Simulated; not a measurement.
Geometry relaxation of LiPt3Se8 (part 1 of 4)

- system: LiPt3Se8 (slab, 12 atoms in the cell)
- method: DFT PBE+D3(BJ), scalar-relativistic, plane waves, PAW, spin-polarised

The structure derives from an entry of the Crystallography Open Database. It belongs to a series of runs on one base structure; here: Li in place of Pt, atoms relaxed. Figures and captions count atoms from 1; the log counts them from 0 in places.

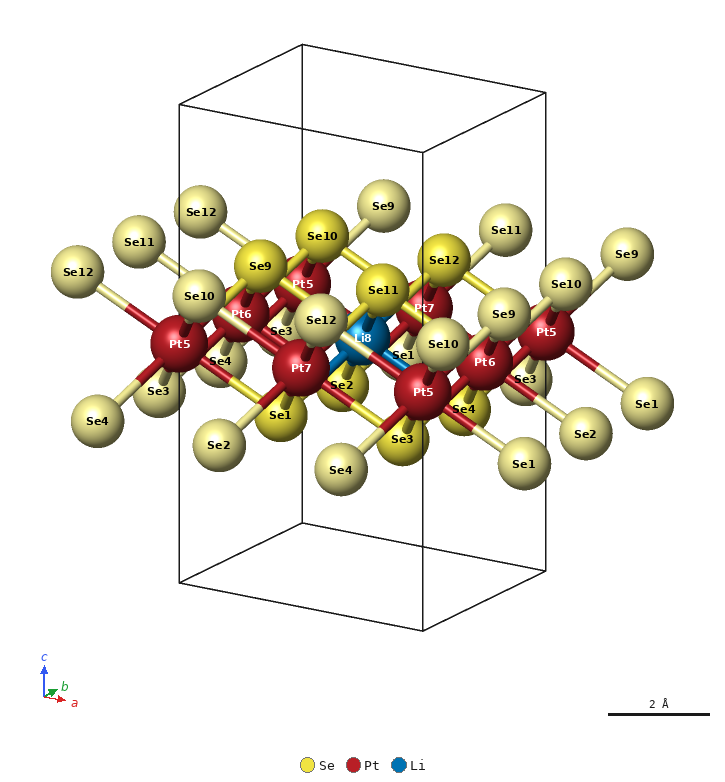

The starting structure (ball-and-stick view of the cell of the calculation, with the vacuum cut short, seen slightly off an axis; neighbours outside the cell are drawn fainter; atoms are numbered from 1 in the order of the input).

## The input
```yaml
crystal:
  lattice:
    - [7.4143820806, 0.0, 0.0]
    - [-3.7071910403, 6.4210432352, 0.0]
    - [0.0, 0.0, 22.6488607827]
  atoms:
    - { symbol: Se, position: [0.3333333333, 0.1666666667, 0.4415233109] }
    - { symbol: Se, position: [0.3333333333, 0.6666666667, 0.4415233109] }
    - { symbol: Se, position: [0.8333333333, 0.1666666667, 0.4415233109] }
    - { symbol: Se, position: [0.8333333333, 0.6666666667, 0.4415233109] }
    - { symbol: Pt, position: [0.0, 0.0, 0.499999923] }
    - { symbol: Pt, position: [0.0, 0.5, 0.499999923] }
    - { symbol: Pt, position: [0.5, 0.0, 0.499999923] }
    - { symbol: Li, position: [0.5, 0.5, 0.499999923], spin: 1.0 }
    - { symbol: Se, position: [0.1666666667, 0.3333333333, 0.5584766891] }
    - { symbol: Se, position: [0.1666666667, 0.8333333333, 0.5584766891] }
    - { symbol: Se, position: [0.6666666667, 0.3333333333, 0.5584766891] }
    - { symbol: Se, position: [0.6666666667, 0.8333333333, 0.5584766891] }
basis:
  ecutwfc: 420.0
  fft_grid_basis: typed
kpoints:
  mp_grid: { grid: [6, 6, 1] }
hamiltonian:
  xc: pbe
  dispersion: d3bj
  pseudopotentials: { kind: paw }
scf:
  occupations: { method: gaussian, width: 0.05 }
output:
  forces: true
  eigenvalues: true
  populations: true
efield:
  axis: 3
  dipole_correction: true
  ramp_width: 0.04
magnetization:
  spin_polarized: true
relax:
  adjacent_minimum: "off"
  f_tol: 0.04
  max_steps: 40
```

Run on 4 threads of Intel Xeon (Granite Rapids), 32 GiB of memory available, shared host.

Command:
```bash
dft run input.yaml --threads 4 --pin off --max-ram 8847MiB --backend cpu --events-out ev --progress --plain --runs-dir out
```

## What the program printed
```
Engine: dft, x86_64-unknown-linux-gnu
Pseudopotentials: kind: paw
Pseudopotential: Se, paw, valence charge 16, recommended cutoff 420 eV (normal), Se.paw
Pseudopotential: Pt, paw, valence charge 18, recommended cutoff 420 eV (normal), Pt.paw
Pseudopotential: Li, paw, valence charge 3, recommended cutoff 420 eV (normal), Li.paw
Functional definition: PBE
  parameter kappa = 0.804
  parameter beta = 0.06672455060314922
  exchange = pbe_x(kappa = kappa, mu = beta*pi^2/3)
  correlation = pbe_c(beta = beta)
Crystal: 12 atoms, lattice volume = 1078.269 Å³
Basis set: ecut = 420 eV, 21147 PW (Γ), exchange–correlation on 100×100×320 points (8 copies of the dense FFT grid, shifted against one another)
Bands: 112, of which v1, the nominal top of the filled ones, is band 93 counted from 1 (92 counted from 0)
Symmetry: 6 space group operations
k-points: 7 of 36 (time reversal used)
Non-local potential: Se, projectors of the file, l = 0: 2, l = 1: 2, l = 2: 3, l = 3: 1
Non-local potential: Pt, projectors of the file, l = 0: 3, l = 1: 2, l = 2: 2, l = 3: 1
Non-local potential: Li, projectors of the file, l = 0: 3, l = 1: 2, l = 2: 1
PAW form: soft (Blöchl's): semilocal exchange-correlation on the pseudo side does not see the compensation charge
PAW one-centre angular grid: Se, 590 points (default); XC on 64 Gauss nodes
PAW one-centre angular grid: Pt, 590 points (default); XC on 64 Gauss nodes
PAW one-centre angular grid: Li, 110 points (default); XC on 64 Gauss nodes
Initial density: superposition of atomic densities (neutral atoms: chi_scale 0, normalization atom)
Starting moments: Σ|m| = 1 μB on 1 of 12 sites
Initial wavefunctions: pseudopotential atomic-orbital guess
Functional: x = pbe(κ = 0.804, μ = 0.2195149727645171), c = pbe(β = 0.06672455060314922)
SCF iter   1: F=—  HF=-81535.903704 eV  |F-HF|=—  |Δ(HF+E_count)|=         —  Δρ=2.55e-2 (↑2.51e-2 ↓2.55e-2)  dr2=3.38e1  dr2_m=1.77e0  M=0.163 μB ∫|m|=0.185 μB  β_m=0.30  ethr=3.10e-3  p=-0.000 e·Å  D=-1.11e-11 V/Å  ΔV_dip=0.00 eV  dr2_dipole=2.52e-9  V_vac-E_F(+/−)=5.92/5.92 eV  ⟨swp⟩=6.1  Hψ=5726  notcnv=0  defer=94
efield: sawtooth ramp at fractional position 0.9800 (placed from the atoms, in the widest stretch of the axis that holds none; the zero of the levels goes with the place), width 0.0400; the density the first Hamiltonian is built on has a dipole p = -0.000 e·Å; the dipole correction subtracts the counter field D = -1.11e-11 V/Å, which shifts the + side's vacuum level by +0.00 eV against the − side's; the planar-averaged density in the ramp window peaks in size at 1.1e-5 e/Å³
preconditioner: auto → LDOS  [metal: Δε(μ)=0.021 eV  Ē_g=9.284 eV  σ=0.050 eV  W_gap=0.23  n_scr=164 (ndim 8)  ℏωp=10.1 eV  f_vac=0.723  D(μ)=18.14/eV (n_scr^D=96)]
spin=Collinear: LDOS preconditioning applied to the charge; magnetization (m = ρ↑ − ρ↓) channel mixes plain (no charge-response kernel on spin).
SCF iter   2: F=—  HF=-81534.429571 eV  |F-HF|=—  |Δ(HF+E_count)|=    1.47e0  Δρ=1.88e-2 (↑1.81e-2 ↓1.88e-2)  dr2=2.07e1  dr2_m=8.82e-1  M=0.351 μB ∫|m|=0.358 μB  β_m=0.30  ethr=3.10e-3  p=0.000 e·Å  D=7.99e-7 V/Å  ΔV_dip=-0.00 eV  dr2_dipole=1.40e-8  V_vac-E_F(+/−)=5.87/5.87 eV  ⟨swp⟩=2.0  Hψ=1894  notcnv=0  defer=168  κ⁻¹=1.0e0(r=1)
SCF iter   3: F=—  HF=-81532.332159 eV  |F-HF|=—  |Δ(HF+E_count)|=    2.10e0  Δρ=1.06e-2 (↑1.06e-2 ↓1.06e-2)  dr2=2.51e0  dr2_m=4.38e-1  M=0.233 μB ∫|m|=0.241 μB  β_m=0.30  ethr=3.10e-3  p=0.000 e·Å  D=2.07e-6 V/Å  ΔV_dip=-0.00 eV  dr2_dipole=8.79e-8  V_vac-E_F(+/−)=5.51/5.51 eV  ⟨swp⟩=2.1  Hψ=1947  notcnv=0  defer=168  κ⁻¹=2.5e-3(r=2)
SCF iter   4: F=—  HF=-81532.307482 eV  |F-HF|=—  |Δ(HF+E_count)|=   2.47e-2  Δρ=7.58e-3 (↑7.58e-3 ↓7.53e-3)  dr2=9.25e-1  dr2_m=2.19e-1  M=0.190 μB ∫|m|=0.197 μB  β_m=0.30  ethr=1.36e-3  p=0.000 e·Å  D=2.44e-6 V/Å  ΔV_dip=-0.00 eV  dr2_dipole=9.96e-9  V_vac-E_F(+/−)=5.49/5.49 eV  ⟨swp⟩=2.0  Hψ=1898  notcnv=0  defer=168  κ⁻¹=1.9e-3(r=3)
SCF iter   5: F=—  HF=-81532.386917 eV  |F-HF|=—  |Δ(HF+E_count)|=   7.94e-2  Δρ=5.18e-3 (↑5.18e-3 ↓5.10e-3)  dr2=2.20e-1  dr2_m=1.10e-1  M=0.142 μB ∫|m|=0.148 μB  β_m=0.30  ethr=5.00e-4  p=0.000 e·Å  D=1.99e-6 V/Å  ΔV_dip=-0.00 eV  dr2_dipole=2.42e-9  V_vac-E_F(+/−)=5.46/5.46 eV  ⟨swp⟩=2.0  Hψ=1888  notcnv=0  defer=168  κ⁻¹=1.3e-3(r=4)
SCF iter   6: F=—  HF=-81532.436426 eV  |F-HF|=—  |Δ(HF+E_count)|=   4.95e-2  Δρ=2.54e-3 (↑2.54e-3 ↓2.50e-3)  dr2=3.75e-2  dr2_m=5.48e-2  M=0.111 μB ∫|m|=0.117 μB  β_m=0.30  ethr=1.19e-4  p=-0.000 e·Å  D=-7.55e-7 V/Å  ΔV_dip=0.00 eV  dr2_dipole=2.00e-9  V_vac-E_F(+/−)=5.52/5.52 eV  ⟨swp⟩=2.0  Hψ=2079  notcnv=0  defer=168  κ⁻¹=9.2e-5(r=5)
SCF iter   7: F=—  HF=-81532.454681 eV  |F-HF|=—  |Δ(HF+E_count)|=   1.83e-2  Δρ=1.71e-3 (↑1.71e-3 ↓1.69e-3)  dr2=6.52e-3  dr2_m=2.74e-2  M=0.108 μB ∫|m|=0.114 μB  β_m=0.52  ethr=2.03e-5  p=-0.000 e·Å  D=-2.45e-7 V/Å  ΔV_dip=0.00 eV  dr2_dipole=1.54e-10  V_vac-E_F(+/−)=5.60/5.60 eV  ⟨swp⟩=2.0  Hψ=2310  notcnv=0  defer=168
Mixer restart at iter 7: flushing history
spin-set hold released at iteration 7 (site moments contracting): the magnetisation degrees of freedom join the quasi-Newton model from the next iteration; the mixer history was flushed
SCF iter   8: F=—  HF=-81532.461753 eV  |F-HF|=—  |Δ(HF+E_count)|=   7.07e-3  Δρ=8.46e-4 (↑8.46e-4 ↓8.35e-4)  dr2=1.72e-3  dr2_m=6.71e-3  M=0.093 μB ∫|m|=0.098 μB  β_m=0.52  ethr=3.52e-6  p=-0.000 e·Å  D=-1.65e-7 V/Å  ΔV_dip=0.00 eV  dr2_dipole=7.95e-11  V_vac-E_F(+/−)=5.60/5.60 eV  ⟨swp⟩=2.0  Hψ=1958  notcnv=0  defer=168
density mixer auto → msr1: a metal under ldos (density of states about μ 1.12 of a free-electron gas's, 164 screened modes)
SCF iter   9: F=—  HF=-81532.467676 eV  |F-HF|=—  |Δ(HF+E_count)|=   5.92e-3  Δρ=1.83e-4 (↑1.83e-4 ↓1.82e-4)  dr2=1.91e-4  dr2_m=3.00e-4  M=0.065 μB ∫|m|=0.071 μB  β_m=0.70  ethr=9.31e-7  p=-0.000 e·Å  D=-4.82e-8 V/Å  ΔV_dip=0.00 eV  dr2_dipole=8.91e-12  V_vac-E_F(+/−)=5.62/5.62 eV  ⟨swp⟩=2.0  Hψ=1967  notcnv=0  defer=168
SCF iter  10: F=—  HF=-81532.469359 eV  |F-HF|=—  |Δ(HF+E_count)|=   1.68e-3  Δρ=8.59e-5 (↑8.59e-5 ↓8.38e-5)  dr2=2.44e-4  dr2_m=2.75e-5  M=0.052 μB ∫|m|=0.056 μB  β_m=0.66  ethr=1.03e-7  p=-0.000 e·Å  D=-8.85e-9 V/Å  ΔV_dip=0.00 eV  dr2_dipole=2.18e-12  V_vac-E_F(+/−)=5.63/5.63 eV  ⟨swp⟩=2.1  Hψ=2705  notcnv=0  defer=168
SCF iter  11: F=—  HF=-81532.469381 eV  |F-HF|=—  |Δ(HF+E_count)|=   2.22e-5  Δρ=2.56e-5 (↑2.56e-5 ↓2.27e-5)  dr2=7.58e-6  dr2_m=5.13e-6  M=0.046 μB ∫|m|=0.049 μB  β_m=0.83  ethr=2.16e-8  p=-0.000 e·Å  D=-1.26e-8 V/Å  ΔV_dip=0.00 eV  dr2_dipole=4.74e-13  V_vac-E_F(+/−)=5.63/5.63 eV  ⟨swp⟩=15.9  Hψ=8696  notcnv=0
SCF iter  12: F=—  HF=-81532.469396 eV  |F-HF|=—  |Δ(HF+E_count)|=   1.47e-5  Δρ=1.93e-5 (↑1.93e-5 ↓1.86e-5)  dr2=1.43e-6  dr2_m=3.38e-6  M=0.037 μB ∫|m|=0.040 μB  β_m=0.92  ethr=4.10e-9  p=0.000 e·Å  D=3.41e-9 V/Å  ΔV_dip=-0.00 eV  dr2_dipole=1.33e-13  V_vac-E_F(+/−)=5.63/5.63 eV  ⟨swp⟩=8.1  Hψ=4913  notcnv=0
SCF iter  13: F=—  HF=-81532.469413 eV  |F-HF|=—  |Δ(HF+E_count)|=   1.66e-5  Δρ=1.09e-5 (↑1.02e-5 ↓1.09e-5)  dr2=5.54e-7  dr2_m=1.01e-6  M=0.020 μB ∫|m|=0.022 μB  β_m=0.96  ethr=7.75e-10  p=0.000 e·Å  D=3.91e-8 V/Å  ΔV_dip=-0.00 eV  dr2_dipole=1.02e-13  V_vac-E_F(+/−)=5.63/5.63 eV  ⟨swp⟩=8.4  Hψ=5274  notcnv=0
SCF iter  14: F=—  HF=-81532.469417 eV  |F-HF|=—  |Δ(HF+E_count)|=   4.05e-6  Δρ=7.31e-6 (↑6.83e-6 ↓7.31e-6)  dr2=5.09e-7  dr2_m=4.52e-7  M=0.014 μB ∫|m|=0.015 μB  β_m=0.98  ethr=3.00e-10  p=0.000 e·Å  D=1.04e-8 V/Å  ΔV_dip=-0.00 eV  dr2_dipole=1.09e-15  V_vac-E_F(+/−)=5.63/5.63 eV  ⟨swp⟩=8.0  Hψ=5175  notcnv=0
SCF iter  15: F=-81532.469420 eV  HF=-81532.469419 eV  |F-HF|=9.36e-8  |Δ(HF+E_count)|=   2.82e-6  Δρ=1.54e-6 (↑1.53e-6 ↓1.54e-6)  dr2=6.58e-8  dr2_m=1.55e-8  M=0.002 μB ∫|m|=0.003 μB  ethr=2.75e-10  p=0.000 e·Å  D=1.33e-8 V/Å  ΔV_dip=-0.00 eV  dr2_dipole=5.08e-15  V_vac-E_F(+/−)=5.63/5.63 eV  ⟨swp⟩=7.0  Hψ=4870  notcnv=0
WARN: the starting moments were not kept: the SCF closed with an absolute magnetisation of 2.6e-3 μB, where they sum to 1 μB in size (1 site). That is at most 0.1 of that sum. Measured as dr2_m measures the in/out step, that magnetisation stands 2.6e-7 eV from none, at or under the dr2_threshold of 4.0e-5 eV: it is no larger than a step whose dr2_m would equal this threshold. The system may hold no moment; this SCF shows only that its start led to no more than that. To try another start: raise the starting moments (crystal.atoms[].spin, magnetization.per_species, magnetization.initial_magnetization, or on a non-collinear deck that types none of these the spinor_matrix: blocks that start its atoms; where the total moment is fixed, keep their sum and leave initial_magnetization as it is; typed ones take the place of any that the run laid by itself, positive ones on a crystal's lanthanoids without a Hubbard term where scf.initial_density.shell_occupations: [] is typed) or, if the notice of its spin-set hold's release reads "site moments contracting" or "site moments show no strong build", lengthen the hold (scf.mixing.spin_hold: { on: { confirm: 4 } }). Each may lead to a state that holds a moment. A second SCF, from the converged charge density, with the starting moments and any scf.initial_density.shell_occupations laid on it anew, would have followed, and was not run: the deck does not ask for one (magnetization.retry_lost_moments is false, the default). To let it run, set magnetization.retry_lost_moments: true and run the deck again, where that key's refused combinations let it; where memory then withholds it, that run's warning says so.
SCF 1 converged in 15 iterations: F = -81532.469420 eV  dr2 = 6.58e-8
  greatest PAW one-centre occupation: 1.000 electrons in one spin orbital (limit 2), on the Pt atom at site 6 (counted from 0), in its partial waves of l = 0
relax step   1: F+E_penalty+E_count = -81532.46941958 eV  Δ(F+E_penalty+E_count) = +0.000e0 eV  max|allowed force component| = 4.973e-1 eV/Å  Δτ_max = 0.0000 Å  (15 SCF iters, dr2 threshold 4.00e-5 eV, accepted)
Initial density: handed on by an earlier stage of this run
Starting moments: Σ|m| = 1 μB on 1 of 12 sites; this step starts from the density that it was given
Initial wavefunctions: those handed on with the density
iter 1 solved again at ethr=4.96e-5 eV; its pass at ethr=3.10e-3 eV (dr2=9.17e-2 eV) is discarded
```

Timing: the PBE+D3(BJ) relaxation behind this (12 atoms in its input) took 2.5 min on 4 threads of Intel Xeon 6975P-C (Granite Rapids). The machine was shared, so the time is rough. The program was a development build.
